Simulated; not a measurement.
# Lattice vibrations of Rb along high-symmetry lines

Rb, cubic, space group Im3̄m (No. 229), a = 5.605 Å. The plot shows phonons computed with PBEsol from force constants that density-functional perturbation theory gave on 4 × 4 × 4 wavevectors. The density of states is smoothed a little.

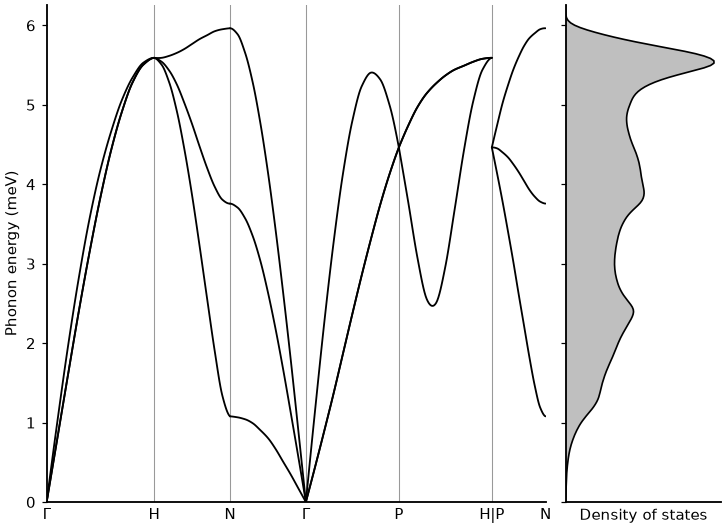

**What do the slopes of the acoustic branches at Γ tell?** The slopes of the acoustic branches next to Γ give speeds of sound towards H of 1.1 km/s for the two transverse waves and 1.4 km/s for the longitudinal one.

**What is the highest frequency on the path, in meV and in cm⁻¹?** 6.0 meV, which is 48.1 cm⁻¹.

**Which of the acoustic branches coincide along a line from Γ?** Along Γ–P, for example, the two lowest branches coincide: they are the transverse acoustic pair, which reaches 4.5 meV at P.

**How many atoms does the primitive cell hold, judging by the number of branches?** One: there are 3 branches, three for each atom.

Run time: 2.8 min on 4 threads of Intel Xeon Platinum 8488C (Sapphire Rapids), shared host (DFPT phonons, PBEsol, Rb, 1 atom, k-mesh 16×16×16, cutoff 420 eV, q-mesh 4×4×4).
